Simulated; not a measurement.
# Single-point calculation, with input and output: InGa$_{3}$N$_{4}$

- system: InGa$_{3}$N$_{4}$ (P1, 8 atoms in the cell)
- method: DFT PBE, scalar-relativistic, plane waves, PAW, PAW set soft_1, no spin polarisation

The structure derives from a Materials Project entry. Figures and captions count atoms from 1; the log counts them from 0 in places.

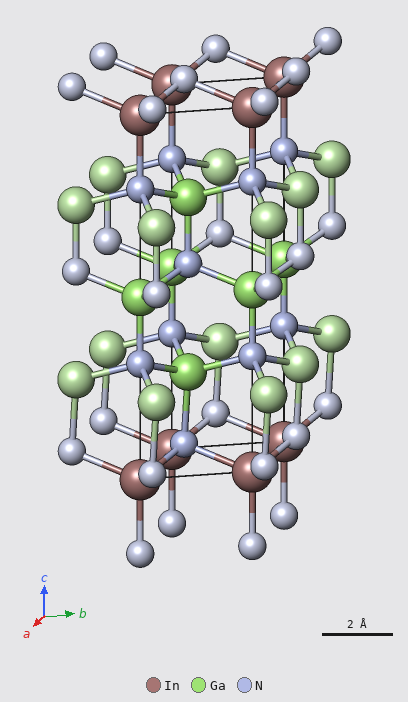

Figure 1. The structure as given in the input (ball-and-stick view of the cell of the calculation, seen slightly off an axis; neighbours outside the cell are drawn fainter). Near neighbours in the crystal (not all of them lie inside the picture): In has 4 N at 1.79 to 2.20 Å; Ga has 4 N at 1.97 to 2.20 Å; N has 1 Ga at 2.20 Å and 3 In at 1.79 to 2.18 Å; N has 4 Ga at 1.97 to 2.01 Å; N has 3 Ga at 2.01 Å and 1 In at 2.20 Å.

**The input**
```yaml
crystal:
  lattice:
    - [3.303835499, 0.0, 0.0]
    - [-1.6519177495, 2.8612054721, 0.0]
    - [0.0, 0.0, 10.8318187026]
  atoms:
    - { symbol: In, position: [0.0, 0.0, 0.9983009302] }
    - { symbol: Ga, position: [0.6666666667, 0.3333333333, 0.2591836816] }
    - { symbol: Ga, position: [0.6666666667, 0.3333333333, 0.7380376391] }
    - { symbol: Ga, position: [0.0, 0.0, 0.4984868947] }
    - { symbol: "N", position: [0.5839561344, 0.2727850214, 0.0569740109] }
    - { symbol: "N", position: [0.6666666667, 0.3333333333, 0.5560911136] }
    - { symbol: "N", position: [0.0, 0.0, 0.3166202943] }
    - { symbol: "N", position: [0.0, 0.0, 0.7954878887] }
basis:
  ecutwfc: 420
kpoints:
  mp_grid: { grid: [12, 12, 4] }
hamiltonian:
  xc: pbe
  pseudopotentials: { kind: paw, paw: { folder: soft_1 } }
scf:
  occupations: { method: gaussian, width: 0.05 }
output:
  forces: true
  stress: true
  eigenvalues: true
  write_density: true
  write_potential: true
  elf: true
  volumetric_format: npy
```

Hardware: 4 threads of Arm Neoverse N1, 98 GiB of memory available, shared host.

Launched with:
```bash
dft run input.yaml --threads 4 --pin off --max-ram 8192MiB --backend cpu --events-out ev --progress --plain --runs-dir out
```

**The program's output**
```
Engine: dft, aarch64-unknown-linux-gnu
Pseudopotentials: kind: paw
Pseudopotential: In, paw, valence charge 13, recommended cutoff 420 eV (normal), [file]
Pseudopotential: Ga, paw, valence charge 13, recommended cutoff 420 eV (normal), [file]
Pseudopotential: N, paw, valence charge 5, recommended cutoff 420 eV (normal), [file]
Functional definition: PBE
  parameter kappa = 0.804
  parameter beta = 0.06672455060314922
  exchange = pbe_x(kappa = kappa, mu = beta*pi^2/3)
  correlation = pbe_c(beta = beta)
Crystal: 8 atoms, lattice volume = 102.393 Å³
Basis set: ecut = 420 eV, 2041 PW (Γ), exchange–correlation on 48×48×150 points (8 copies of the dense FFT grid, shifted against one another)
Bands: 44, of which v1, the nominal top of the filled ones, is band 36 counted from 1 (35 counted from 0)
Symmetry: 1 space group operations
Space group: P1 (ITA 1), of the structure as read, at distance tolerance 4.7e-5 Å
k-points: 292 of 576 (time reversal used)
Non-local potential: In, projectors of the file, l = 0: 2, l = 1: 2, l = 2: 2, l = 3: 1
Non-local potential: Ga, projectors of the file, l = 0: 2, l = 1: 2, l = 2: 3, l = 3: 1
Non-local potential: N, projectors of the file, l = 0: 2, l = 1: 2, l = 2: 1
PAW form: soft (Blöchl's): semilocal exchange-correlation on the pseudo side does not see the compensation charge
PAW one-centre angular grid: In, 590 points (default); XC on 64 Gauss nodes
PAW one-centre angular grid: Ga, 590 points (default); XC on 64 Gauss nodes
PAW one-centre angular grid: N, 110 points (default); XC on 64 Gauss nodes
Initial density: superposition of atomic densities (chi_scale 0.1, normalization cell, long waves kept (reshape's long-wave potential 0.35 eV rms))
Initial wavefunctions: pseudopotential atomic-orbital guess
Functional: x = pbe(κ = 0.804, μ = 0.2195149727645171), c = pbe(β = 0.06672455060314922)
SCF iter   1: F=—  HF=-18486.483493 eV  |F-HF|=—  |Δ(HF+E_count)|=         —  Δρ=1.01e-1  dr2=1.07e1  ethr=3.10e-3  ⟨swp⟩=6.2  Hψ=48189  notcnv=0  defer=1
preconditioner: auto → Resta (q_TF=auto, 2.573 Å⁻¹)  ε∞=4.8  [insulator: Δε(μ)=1.595 eV  Ē_g=16.066 eV  σ=0.050 eV  W_gap=1.00  n_scr=38 (ndim 8)  ℏωp=31.1 eV  f_vac=0.000  D(μ)=0.00/eV (n_scr^D=0)  ε∞_Penn≈4.8]
SCF iter   2: F=—  HF=-18484.293139 eV  |F-HF|=—  |Δ(HF+E_count)|=    2.19e0  Δρ=4.81e-2  dr2=2.51e0  ethr=3.10e-3  ⟨swp⟩=2.1  Hψ=26712  notcnv=0  defer=989
SCF iter   3: F=—  HF=-18483.716293 eV  |F-HF|=—  |Δ(HF+E_count)|=   5.77e-1  Δρ=9.74e-3  dr2=1.01e-1  ethr=3.10e-3  ⟨swp⟩=2.6  Hψ=16962  notcnv=0  defer=989
SCF iter   4: F=—  HF=-18483.716346 eV  |F-HF|=—  |Δ(HF+E_count)|=   5.32e-5  Δρ=4.67e-3  dr2=1.43e-2  ethr=1.41e-4  ⟨swp⟩=2.3  Hψ=26858  notcnv=0  defer=940
SCF iter   5: F=—  HF=-18483.708103 eV  |F-HF|=—  |Δ(HF+E_count)|=   8.24e-3  Δρ=1.48e-3  dr2=2.67e-3  ethr=1.98e-5  ⟨swp⟩=2.0  Hψ=23525  notcnv=0  defer=940
SCF iter   6: F=—  HF=-18483.709624 eV  |F-HF|=—  |Δ(HF+E_count)|=   1.52e-3  Δρ=2.63e-4  dr2=8.92e-5  ethr=3.70e-6  ⟨swp⟩=2.0  Hψ=20338  notcnv=0  defer=940
SCF iter   7: F=—  HF=-18483.709784 eV  |F-HF|=—  |Δ(HF+E_count)|=   1.60e-4  Δρ=7.99e-5  dr2=5.93e-6  ethr=1.24e-7  ⟨swp⟩=2.0  Hψ=22540  notcnv=0  defer=940
SCF iter   8: F=—  HF=-18483.709791 eV  |F-HF|=—  |Δ(HF+E_count)|=   7.64e-6  Δρ=5.65e-5  dr2=1.97e-6  ethr=8.23e-9  ⟨swp⟩=2.0  Hψ=22441  notcnv=0  defer=940
SCF iter   9: F=—  HF=-18483.709789 eV  |F-HF|=—  |Δ(HF+E_count)|=   2.19e-6  Δρ=1.18e-5  dr2=1.40e-7  ethr=2.73e-9  ⟨swp⟩=2.0  Hψ=22060  notcnv=0  defer=940
SCF iter  10: F=-18483.709789 eV  HF=-18483.709789 eV  |F-HF|=1.10e-8  |Δ(HF+E_count)|=   1.23e-7  Δρ=3.72e-6  dr2=1.44e-8  ethr=1.39e-10  ⟨swp⟩=15.1  Hψ=98446  notcnv=0
SCF 1 converged in 10 iterations: F = -18483.709789 eV  dr2 = 1.44e-8
  greatest PAW one-centre occupation: 0.995 electrons in one spin orbital (limit 2), on the Ga atom at site 1 (counted from 0), in its partial waves of l = 2
```

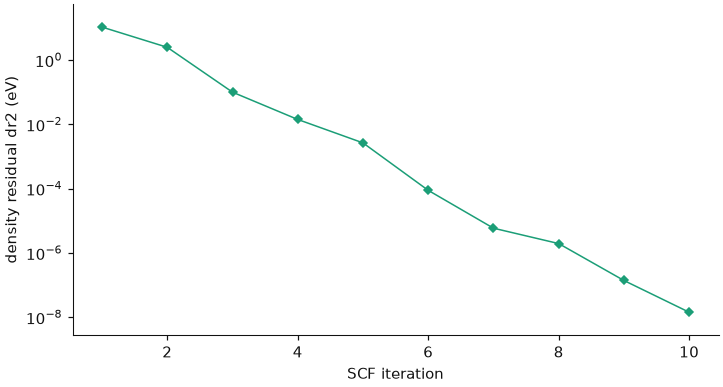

Figure 2. Convergence of the self-consistent field: density residual dr2 against the SCF iteration. The residual falls at every step.

```
SCF converged after 10 iterations
Free energy (F): -18483.709789 eV
Harris-Foulkes:  -18483.709789 eV  (|F-HF|=1.10e-8)
Internal energy: -18483.709789 eV  (E = F + TS)
E sigma→0 (E₀):  -18483.709789 eV
Fermi energy:    9.989050 eV
--- Per-component energies (eV) ---
  E_band       = -47.401964
  E_kinetic    = 1067.877652
  E_local      = -5648.239173  (includes V_loc(G=0)·N_el)
  E_nonlocal   = 199.906671
  E_hartree    = 3247.862320
  E_xc         = -567.077084
  E_vxc        = -554.665319  (∫ρ·V_xc dr)
  E_paw        = -10712.891539  (= ΣΔE_a)
  E_vpaw       = -1608.011528  (= ΣTr[D̂ρ^β])
  E_aug_tail   = 0.003031  (compensation charges beyond the density's cutoff)
  E_ewald      = -6071.151668
  E_smearing   = -0.000000  (= −TS)
  E_closure    = -0.000000  (closes the sum)
  Σ components = -18483.709789   (vs F -18483.709789, Δ=0.00e0)
--- Forces (eV/Å), atoms counted from 1 ---
  atom   1  In    -6.04873744    -3.77870129    -2.98810699
  atom   2  Ga    -0.21874113    -0.21707233    -1.12294366
  atom   3  Ga    -0.00152277    -0.00412817     0.43521874
  atom   4  Ga    -0.01500515    -0.01252554     0.58130089
  atom   5  N      6.40601498     4.10146203     4.81808105
  atom   6  N     -0.00334205    -0.00151908    -0.55804524
  atom   7  N     -0.04735330    -0.03370675    -0.61619918
  atom   8  N     -0.07129527    -0.05379340    -0.54928153
  max |Σ_I F_I| component: 2.41e-5 eV/Å
--- Stress (GPa, compression-positive) ---
       14.702160       7.589788       5.301454
        7.589788       1.323355       3.063210
        5.301454       3.063210       0.017995
  P = ⅓ Tr σ = 5.3478 GPa (53.478 kbar)
--- Band table (eV; the first three rows and the last of 292) ---
  k-point 0: bands = ["-6.4977", "-6.2675", "-5.8749", "-5.3795", "-4.7302", "-4.7167", "-4.5835", "-4.5494", "-4.5335", "-4.4002", "-4.3993", "-4.2126", "-4.2121", "-4.0416", "-4.0205", "-4.0148", "-3.9343", "-3.8418", "-3.8337", "-3.8214", "-3.4528", "-3.3799", "-3.3175", "-2.2562", "2.7921", "5.5541", "5.6964", "7.9504", "7.9557", "8.5087", "8.5100", "8.8934", "9.0543", "9.3049", "9.4710", "9.7804", "10.1918", "12.3510", "12.6699", "13.0686", "16.4136", "17.0364", "17.8375", "18.2516"]
  k-point 1: bands = ["-6.4908", "-6.2730", "-5.8782", "-5.3810", "-4.7302", "-4.7167", "-4.5857", "-4.5494", "-4.5337", "-4.4002", "-4.3993", "-4.2126", "-4.2120", "-4.0475", "-4.0205", "-4.0199", "-3.9556", "-3.8607", "-3.8338", "-3.8254", "-3.3982", "-3.3252", "-3.2848", "-2.3623", "3.0218", "4.6409", "6.6452", "7.9577", "7.9582", "8.4765", "8.5018", "8.7077", "8.9298", "9.0603", "9.4613", "9.7776", "10.7424", "12.1148", "12.6184", "13.1301", "16.4243", "17.2445", "17.8481", "18.2432"]
  k-point 2: bands = ["-6.4835", "-6.2790", "-5.8814", "-5.3824", "-4.7302", "-4.7167", "-4.5879", "-4.5494", "-4.5340", "-4.4002", "-4.3993", "-4.2126", "-4.2120", "-4.0582", "-4.0247", "-4.0205", "-3.9706", "-3.8691", "-3.8338", "-3.8260", "-3.3940", "-3.3207", "-3.1377", "-2.4973", "3.4494", "3.9735", "7.4213", "7.9527", "7.9615", "8.0023", "8.4548", "8.4955", "8.9595", "9.0663", "9.4505", "9.7761", "11.4259", "11.5795", "12.6018", "13.1662", "16.4438", "17.4618", "17.9521", "18.2343"]
  k-point 291: bands = ["-6.2174", "-5.9368", "-5.5841", "-5.1407", "-4.6651", "-4.6318", "-4.5559", "-4.4902", "-4.3862", "-4.3091", "-4.2977", "-4.1707", "-4.0254", "-3.9400", "-3.9215", "-3.8059", "-3.7916", "-3.6575", "-3.5035", "-3.2857", "-3.0541", "-2.6363", "-2.1035", "-1.2742", "2.6659", "3.0030", "3.6779", "4.0806", "5.9939", "6.4238", "6.5564", "7.1406", "7.4882", "7.9007", "8.1721", "8.4914", "12.8268", "13.0824", "13.7257", "14.2526", "15.5369", "16.1922", "16.4050", "16.5318"]
```

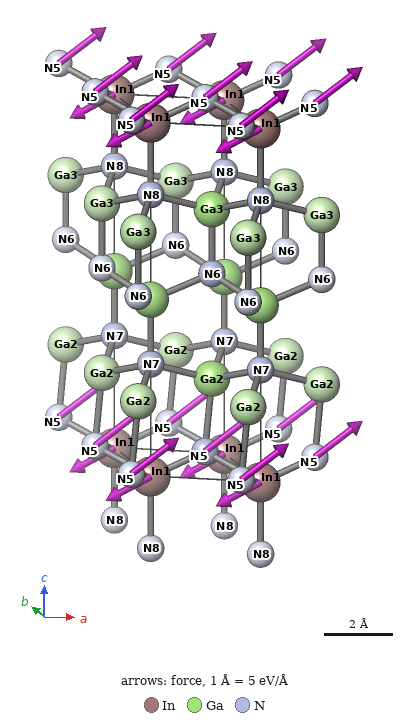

Figure 3. Forces on the atoms as pink arrows (ball-and-stick view of the cell of the calculation, seen slightly off an axis; neighbours outside the cell are drawn fainter; atoms are numbered from 1 in the order of the input); the smallest are left out. The largest act on N5 (9.00 eV/Å); In1 (7.73 eV/Å). The geometry is not a stationary point of this energy.

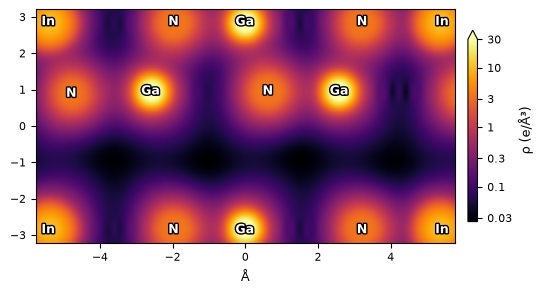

Figure 4. Valence charge density (pseudo) on the (110) plane of the conventional cell. The section cuts through In, Ga and N sites. Ga–N (1.97 Å): ρ is about 0.7 e/Å³ halfway. Ga–N (2.20 Å): ρ is about 0.46 e/Å³ halfway. Away from the nuclei the density in this plane falls to 0.03 e/Å³ at its lowest. In a PAW calculation such maps are meaningful between the atoms, not at the nuclei.

**Summary**

| quantity | value |
| --- | --- |
| outcome | converged |
| space group (tolerance 0.01 Å) | P1 (1) |
| electrons treated | 72 |
| free energy | −18483.7098 eV |
| Fermi energy | 9.989 eV |
| gap on the k-point mesh | 0.41 eV |
| pressure | 5.35 GPa |
| largest force (length of the vector) | 9.004 eV/Å |
| wall time | 87 s (CPU time 5.7 min) |
| peak memory | 1.1 GiB |
